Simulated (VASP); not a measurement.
## TiPb3: a set of VASP runs

How do the results for TiPb3 move with the method? The steps: relaxation of the start cell, second relaxation, reference run, total energy, forces and stress (r2SCAN, cell compressed), changed input, relaxing cell and atoms (r2SCAN, through ASE), self-consistent run (PBE + SOC, through ASE) and self-consistent run (PBE, atoms displaced, through ASE), changed input. The cell is invented: it takes the structure of COD entry 1537623, Pb (space group 194 there), with some of its atoms replaced by other elements, volume scaled by an estimate. It may not be a known or stable phase. Left out of this account: 1 further run (bands with r2SCAN + SOC: it ended without a result to show).

Program: VASP 6.6.1. Level of theory: PBE; plane waves and PAW (Pb_d, Ti_sv), in the first sound run; inputs show where later runs differ. Results are calculated unless marked as measured.

### 1. Starting point

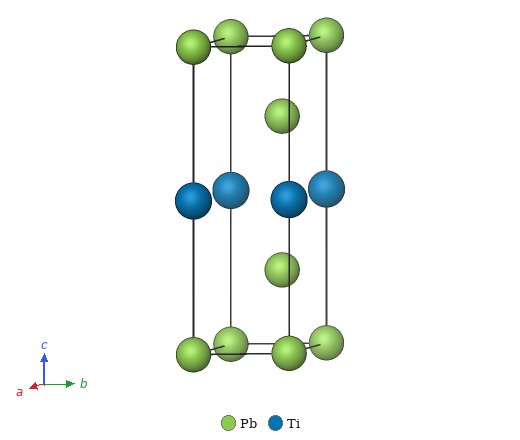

The cell as given, slightly off an axis (lead green, titanium blue). Some periodic images of atoms are drawn too.

Structure file:

```cif
data_structure
_symmetry_space_group_name_H-M 'P 1'
_symmetry_Int_Tables_number 1
_cell_length_a 3.3558
_cell_length_b 3.3558
_cell_length_c 10.7808
_cell_angle_alpha 90.000
_cell_angle_beta 90.000
_cell_angle_gamma 120.000
_cell_volume 105.14
loop_
_atom_site_label
_atom_site_type_symbol
_atom_site_fract_x
_atom_site_fract_y
_atom_site_fract_z
_atom_site_occupancy
Pb1 Pb 0.00000 0.00000 0.00000 1
Pb2 Pb 0.33333 0.66667 0.75000 1
Pb3 Pb 0.33333 0.66667 0.25000 1
Ti4 Ti 0.00000 0.00000 0.50000 1
```

### 2. Relaxation of the start cell

Properties are meant for the cell that this level of theory prefers, so cell and atoms are relaxed first (ISIF = 3) until forces and stress are small; EDIFFG sets the threshold. PBE, the usual starting point, adds the gradient of the density.

Contents of INCAR:

```
SYSTEM = TiPb3
PREC = Accurate
ENCUT = 400
EDIFF = 1E-06
NELM = 100
ISMEAR = -1
SIGMA = 0.05
LREAL = .FALSE.
ALGO = Normal
GGA = PE
LORBIT = 11
LWAVE = .FALSE.
LCHARG = .FALSE.
KPAR = 2
IBRION = 2
NSW = 60
ISIF = 3
EDIFFG = -0.01
```

Contents of POSCAR:

```
TiPb3
1.0
    3.3557510000      0.0000000000      0.0000000000
   -1.6778760000      2.9061660000      0.0000000000
    0.0000000000      0.0000000000     10.7808330000
Pb Ti
3 1
Direct
    0.0000000000      0.0000000000      0.0000000000
    0.3333333300      0.6666666700      0.7500000000
    0.3333333300      0.6666666700      0.2500000000
    0.0000000000      0.0000000000      0.5000000000
```

Contents of KPOINTS:

```
Automatic mesh
0
Gamma
7 7 2
0 0 0
```

The projector-augmented-wave data sets are Pb_d and Ti_sv (PBE family, release 64).

Command:

```console
mpirun -np 2 vasp_std
```

Log:

```text
[banner, memory and clock lines left out]
running    2 mpi-ranks, on    1 nodes
 distrk:  each k-point on    1 cores,    2 groups
 distr:  one band on    1 cores,    1 groups

 POSCAR found type information on POSCAR PbTi
 POSCAR found :  2 types and       4 ions
 LDA part: xc-table for (Slater+PW92), standard interpolation
 POSCAR, INCAR and KPOINTS ok, starting setup
 FFT: planning ... GRIDC
 FFT: planning ... GRID_SOFT
 FFT: planning ... GRID
 WAVECAR not read
 entering main loop
       N       E                     dE             d eps       ncg     rms          rms(c)
DAV:   1     0.616167515877E+03    0.61617E+03   -0.23651E+04  1024   0.176E+03
DAV:   2     0.420319786028E+02   -0.57414E+03   -0.56850E+03  1024   0.515E+02
DAV:   3    -0.150671977408E+02   -0.57099E+02   -0.56676E+02  1520   0.197E+02
DAV:   4    -0.189629223655E+02   -0.38957E+01   -0.38778E+01  1568   0.449E+01
DAV:   5    -0.192193185976E+02   -0.25640E+00   -0.25638E+00  1472   0.718E+00    0.840E+00
DAV:   6    -0.214601292525E+02   -0.22408E+01   -0.63596E+01  1424   0.208E+01    0.159E+01
DAV:   7    -0.174100188840E+02    0.40501E+01   -0.37868E+01  1464   0.217E+01    0.239E+00
DAV:   8    -0.173474459246E+02    0.62573E-01   -0.16574E+00  1152   0.723E+00    0.754E-01
DAV:   9    -0.173534024155E+02   -0.59565E-02   -0.23360E-01  1616   0.367E+00    0.113E+00
DAV:  10    -0.173426717637E+02    0.10731E-01   -0.21310E-01  1280   0.201E+00    0.375E-01
DAV:  11    -0.173405549057E+02    0.21169E-02   -0.44177E-02  1320   0.624E-01    0.198E-01
DAV:  12    -0.173399157478E+02    0.63916E-03   -0.37130E-03  1304   0.279E-01    0.539E-02
DAV:  13    -0.173398759876E+02    0.39760E-04   -0.34340E-04  1328   0.162E-01    0.183E-02
DAV:  14    -0.173398784410E+02   -0.24534E-05   -0.56235E-05  1352   0.653E-02    0.451E-03
DAV:  15    -0.173398778322E+02    0.60880E-06   -0.33116E-06   920   0.178E-02
   1 F= -.17339878E+02 E0= -.17322606E+02  d E =-.173399E+02
 curvature:   0.00 expect dE= 0.000E+00 dE for cont linesearch  0.000E+00
 trial: gam= 0.00000 g(F)=  0.210E+00 g(S)=  0.598E-01 ort = 0.000E+00 (trialstep = 0.100E+01)
 search vector abs. value=  0.269E+00
 bond charge predicted
       N       E                     dE             d eps       ncg     rms          rms(c)
DAV:   1    -0.191491807553E+02   -0.18093E+01   -0.13699E+02  1464   0.122E+02    0.942E+00
DAV:   2    -0.210639067781E+02   -0.19147E+01   -0.59935E+01  1464   0.361E+01    0.932E+00
DAV:   3    -0.176377944855E+02    0.34261E+01   -0.18727E+01  1408   0.135E+01    0.215E+00
DAV:   4    -0.175985239649E+02    0.39271E-01   -0.21272E+00  1392   0.105E+01    0.212E+00
DAV:   5    -0.175320386997E+02    0.66485E-01   -0.88142E-01  1248   0.543E+00    0.634E-01
DAV:   6    -0.175288078982E+02    0.32308E-02   -0.50312E-02  1448   0.187E+00    0.335E-01
DAV:   7    -0.175292389378E+02   -0.43104E-03   -0.28177E-03  1384   0.399E-01    0.279E-01
DAV:   8    -0.175301631126E+02   -0.92417E-03   -0.19525E-03  1416   0.388E-01    0.184E-01
DAV:   9    -0.175299199773E+02    0.24314E-03   -0.27498E-03  1472   0.347E-01    0.330E-02
DAV:  10    -0.175298975909E+02    0.22386E-04   -0.18134E-04  1352   0.124E-01    0.111E-02
DAV:  11    -0.175298911652E+02    0.64257E-05   -0.24093E-05  1448   0.465E-02    0.356E-03
DAV:  12    -0.175298895447E+02    0.16205E-05   -0.24184E-06   968   0.132E-02    0.323E-03
DAV:  13    -0.175298893790E+02    0.16572E-06   -0.15926E-06   656   0.158E-02
   2 F= -.17529889E+02 E0= -.17510876E+02  d E =-.190012E+00
[... from here on, the cycles between the ionic steps are left out ...]
   3 F= -.17582430E+02 E0= -.17561917E+02  d E =-.242553E+00
   4 F= -.17726861E+02 E0= -.17706674E+02  d E =-.144431E+00
   5 F= -.17832185E+02 E0= -.17813956E+02  d E =-.249754E+00
   6 F= -.17834213E+02 E0= -.17815505E+02  d E =-.251783E+00
   7 F= -.17834281E+02 E0= -.17815654E+02  d E =-.251851E+00
   8 F= -.17838224E+02 E0= -.17819635E+02  d E =-.394223E-02
   9 F= -.17838710E+02 E0= -.17820150E+02  d E =-.442868E-02
  10 F= -.17838711E+02 E0= -.17820156E+02  d E =-.443006E-02
  11 F= -.17838830E+02 E0= -.17820037E+02  d E =-.118471E-03
  12 F= -.17838802E+02 E0= -.17819695E+02  d E =-.901460E-04
  13 F= -.17838840E+02 E0= -.17819880E+02  d E =-.128163E-03
  14 F= -.17838842E+02 E0= -.17819922E+02  d E =-.130705E-03
 curvature:  -1.05 expect dE=-0.610E-04 dE for cont linesearch -0.333E-06
 trial: gam= 0.38227 g(F)=  0.283E-05 g(S)=  0.550E-04 ort =-0.921E-05 (trialstep = 0.106E+01)
 search vector abs. value=  0.900E-04
 bond charge predicted
       N       E                     dE             d eps       ncg     rms          rms(c)
DAV:   1    -0.178395392774E+02   -0.69753E-03   -0.28981E-02  1160   0.164E+00    0.157E-01
DAV:   2    -0.178395589023E+02   -0.19625E-04   -0.86864E-03  1392   0.557E-01    0.158E-01
DAV:   3    -0.178390158572E+02    0.54305E-03   -0.52037E-03  1432   0.283E-01    0.702E-02
DAV:   4    -0.178388782900E+02    0.13757E-03   -0.50295E-04  1344   0.215E-01    0.121E-02
DAV:   5    -0.178388828183E+02   -0.45283E-05   -0.64504E-05  1376   0.731E-02    0.699E-03
DAV:   6    -0.178388834293E+02   -0.61097E-06   -0.23554E-06  1024   0.129E-02
  15 F= -.17838883E+02 E0= -.17819795E+02  d E =-.413383E-04
 trial-energy change:   -0.000041  1 .order   -0.000047   -0.000058   -0.000035
 step:   2.7403(harm=  2.7403)  dis= 0.00117  next Energy=   -17.838916 (dE=-0.744E-04)
 reached required accuracy - stopping structural energy minimisation
```

It took 78 s on 2 MPI ranks of Intel Xeon 6975P-C (Granite Rapids), shared host; peak memory 0.4 GiB.

The logs omit lines about the potential files and the build; timing stands in the text.

OUTCAR, selected parts (step 2):

```text
ion  position               nearest neighbor table
   1  0.000  0.000  0.000-   2 3.32   3 3.32   2 3.32   3 3.32   2 3.32   3 3.32
   2  0.333  0.667  0.750-   1 3.32   4 3.32   1 3.32   4 3.32   1 3.32   4 3.32
   3  0.333  0.667  0.250-   1 3.32   4 3.32   1 3.32   4 3.32   1 3.32   4 3.32
   4  0.000  0.000  0.500-   2 3.32   3 3.32   2 3.32   3 3.32   2 3.32   3 3.32

  LATTYP: Found a hexagonal cell.
 ALAT       =     3.3557510000
 C/A-ratio  =     3.2126439059

 Subroutine GETGRP returns: Found 12 space group operations
 (whereof 12 operations were pure point group operations)

The static configuration has the point symmetry D_3h.

 Found     16 irreducible k-points:

   k-points           NKPTS =     16   k-points in BZ     NKDIM =     16   number of bands    NBANDS=     32

   dimension x,y,z NGX =    24 NGY =   24 NGZ =   70
   dimension x,y,z NGXF=    48 NGYF=   48 NGZF=  140

   ENCUT  =  400.0 eV  29.40 Ry    5.42 a.u.   5.47  5.47 17.58*2*pi/ulx,y,z

   NELECT =      54.0000    total number of electrons

 k-points in reciprocal lattice and weights: Automatic mesh
   0.00000000  0.00000000  0.00000000       0.010
   0.14285714 -0.00000000  0.00000000       0.061
   0.28571429  0.00000000  0.00000000       0.061
   0.42857143 -0.00000000  0.00000000       0.061
   0.14285714  0.14285714  0.00000000       0.061
   0.28571429  0.14285714  0.00000000       0.122
   0.42857143  0.14285714  0.00000000       0.061
   0.28571429  0.28571429  0.00000000       0.061
   0.00000000  0.00000000  0.50000000       0.010
[...]
0.42857143  0.14285714  0.50000000       0.061
   0.28571429  0.28571429  0.50000000       0.061

 average (electrostatic) potential at core
       1 -90.1404       2 -89.7398       3 -89.7398       4 -73.8377

 E-fermi :   7.4985

 k-point     1 :       0.0000    0.0000    0.0000
  band No.  band energies     occupation
    ...
     21      -3.0724      2.00000
     22      -2.3061      2.00000
     23       3.9085      2.00000
     24       3.9683      2.00000
     25       7.3585      1.88545
     26       8.0279      0.00005
     27       8.0279      0.00005
     28       8.7091      0.00000
     29       8.7091      0.00000
     30      10.1443      0.00000
    ...

 k-point     2 :       0.1429   -0.0000    0.0000
  band No.  band energies     occupation
    ...
     21      -2.7247      2.00000
     22      -1.9600      2.00000
     23       4.2889      2.00000
     24       4.3193      2.00000
     25       7.5040      0.94506
     26       7.7373      0.01672
     27       8.2424      0.00000
     28       8.4576      0.00000
     29       8.6051      0.00000
     30      10.4107      0.00000
    ...

 k-point     3 :       0.2857    0.0000    0.0000
  band No.  band energies     occupation
    ...
     23       5.1796      2.00000
     24       5.2097      2.00000
     25       6.5482      2.00000
     26       7.3176      1.94781
     27       7.4263      1.61855
     28       8.1831      0.00000
     29       8.3570      0.00000
     30       8.7836      0.00000
     31       8.7940      0.00000
     32       9.5216      0.00000

  Total       -0.0277490     -0.0277490      0.0144503      0.0000000      0.0000000      0.0000000
  in kB       -0.4134389     -0.4134390      0.2152985      0.0000001      0.0000000      0.0000000
  external PRESSURE =      -0.2038598 kB  Pullay stress =       0.0000000 kB

  energy-cutoff  :      400.00
  volume of cell :      107.53
      direct lattice vectors                 reciprocal lattice vectors
     3.396798426 -0.000000005 -0.000000000     0.294394861  0.169968980 -0.000000000
    -1.698399723  2.941714127  0.000000000     0.000000000  0.339937859  0.000000000
     0.000000000 -0.000000000 10.761585170     0.000000000  0.000000000  0.092923113

 POSITION                                       TOTAL-FORCE (eV/Angst)
 -----------------------------------------------------------------------------------
      3.39680     -0.00000      0.00000        -0.000000     -0.000000      0.000000
     -0.00000      1.96114      7.74306         0.000000      0.000000     -0.008040
     -0.00000      1.96114      3.01853         0.000000      0.000000      0.008040
      0.00000      0.00000      5.38079        -0.000000     -0.000000      0.000000
 -----------------------------------------------------------------------------------
    total drift:                                0.000025     -0.000013     -0.000000

  FREE ENERGIE OF THE ION-ELECTRON SYSTEM (eV)
  ---------------------------------------------------
  free  energy   TOTEN  =       -17.8388834293 eV

  energy  without entropy=      -17.8007061940  energy(sigma->0) =      -17.81979481

 reached required accuracy - stopping structural energy minimisation

 total charge
# of ion       s       p       d       tot
------------------------------------------
    1        1.416   0.704   9.818  11.938
    2        1.343   0.886   9.811  12.040
    3        1.343   0.886   9.811  12.040
    4        2.163   6.054   1.855  10.071
--------------------------------------------------
tot          6.266   8.529  31.293  46.088

[... 3 further parts left out ...]
```

CONTCAR:

```
TiPb3
   1.00000000000000
     3.3967984255167627   -0.0000000048130328   -0.0000000000000000
    -1.6983997230425727    2.9417141267988334    0.0000000000000000
     0.0000000000000000   -0.0000000000000000   10.7615851697824230
  Pb              Ti
     3     1
Direct
     1.0000000000000000    0.0000000000000000    0.0000000000000000
     0.3333333300000021    0.6666666699999979    0.7195089383051551
     0.3333333300000021    0.6666666699999979    0.2804910616948449
     0.0000000000000000    0.0000000000000000    0.5000000000000000
```

The k-mesh is coarse for a metal. The run keeps the 12 symmetry operations of its start, so it cannot find a distortion of lower symmetry.

Step by step:

| step | energy less that of the first step (eV) | largest force (eV/Å) | pressure (GPa) | volume (Å³) |
| --- | --- | --- | --- | --- |
| 1 | 0.0000 | 1.4739 | 1.94 | 105.14 |
| 2 | -0.1900 | 1.0662 | -1.21 | 110.05 |
| 3 | -0.2426 | 0.8052 | -3.19 | 114.28 |
| 4 | -0.3870 | 0.5974 | -2.08 | 111.23 |
| 5 | -0.4923 | 0.0015 | 1.07 | 105.50 |
| 6 | -0.4943 | 0.1021 | 0.54 | 106.27 |
| 7 | -0.4944 | 0.0825 | 0.61 | 106.11 |
| 8 | -0.4983 | 0.0195 | 0.27 | 106.96 |
| 9 | -0.4988 | 0.0100 | 0.08 | 107.37 |
| 10 | -0.4988 | 0.0120 | 0.08 | 107.39 |
| 11 | -0.4990 | 0.0006 | 0.03 | 107.53 |
| 12 | -0.4989 | 0.0154 | -0.10 | 107.70 |
| 13 | -0.4990 | 0.0075 | -0.05 | 107.62 |
| 14 | -0.4990 | 0.0054 | -0.04 | 107.60 |
| 15 | -0.4990 | 0.0080 | -0.02 | 107.53 |

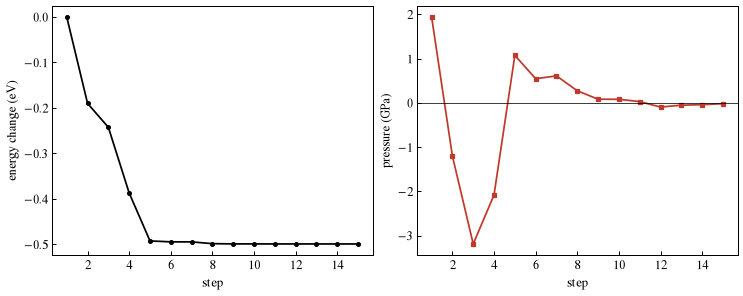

Energy and pressure along the relaxation.

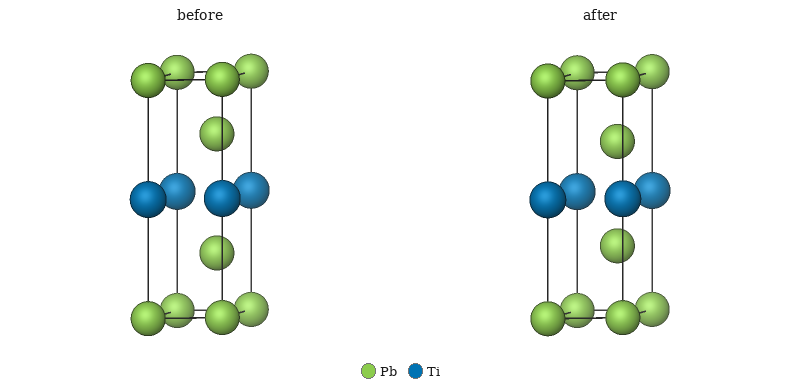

Before and after, at one scale.

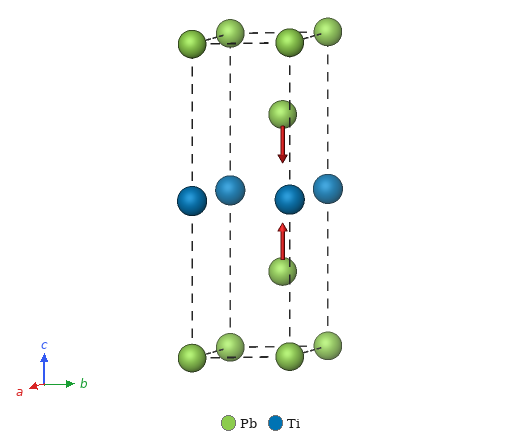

Displacements in the relaxation, exaggerated, measured against the changing cell; the longest in the cell stands for 0.33 Å. Some periodic images of atoms are drawn too.

| conventional cell, symmetrised | before | after | change |
| --- | --- | --- | --- |
| a (Å) | 3.356 | 3.397 | +1.2 % |
| b (Å) | 3.356 | 3.397 | +1.2 % |
| c (Å) | 10.781 | 10.762 | -0.2 % |
| volume (Å³/atom) | 26.28 | 26.88 | +2.3 % |

The atoms that moved most (Å, as changes of fractional coordinates times the final cell):

| atom | dx | dy | dz | length |
| --- | --- | --- | --- | --- |
| Pb2 | 0.000 | 0.000 | -0.328 | 0.328 |
| Pb3 | 0.000 | 0.000 | 0.328 | 0.328 |

Final coordinates:

```xyz
4
Lattice="3.3968 0.0000 0.0000 -1.6984 2.9417 0.0000 0.0000 0.0000 10.7616" Properties=species:S:1:pos:R:3 pbc="T T T"
Pb    0.0000    0.0000    0.0000
Pb    0.0000    1.9611    7.7431
Pb    0.0000    1.9611    3.0185
Ti    0.0000    0.0000    5.3808
```

Numbers from this step:

```
electrons                       : 54
bands                           : 32
irreducible k-points            : 16
symmetry operations             : 12
free energy (TOTEN)             : -17.84 eV
energy at zero smearing         : -17.82 eV
Fermi energy                    : 7.498 eV
pressure                        : -0.02039 GPa
metallic                        : yes
SCF cycles over all ionic steps : 137
```

It ends with a largest force of 0.008 eV/Å and a pressure of -0.02 GPa.

(Continued in part 2 of 4.)

[Lines on the potential files, build, host, timing and source positions are cut from VASP's logs without a mark.]

[Logs are printed without paths, hosts, clocks, repeated set-up lines and the standing remarks that a program may print on its own settings, such as how far it seeks lower states.]

[Hosts, paths, dates, database ids (printed as entryN), source tags and the programs' standing remarks are cut or masked in the printed files.]

[A measured line is paired with the nearest computed mode of its activity, which favours agreement.]

[In band tables of VASP the shares of atoms and orbitals are scaled to a sum of 1 inside the atoms' spheres.]
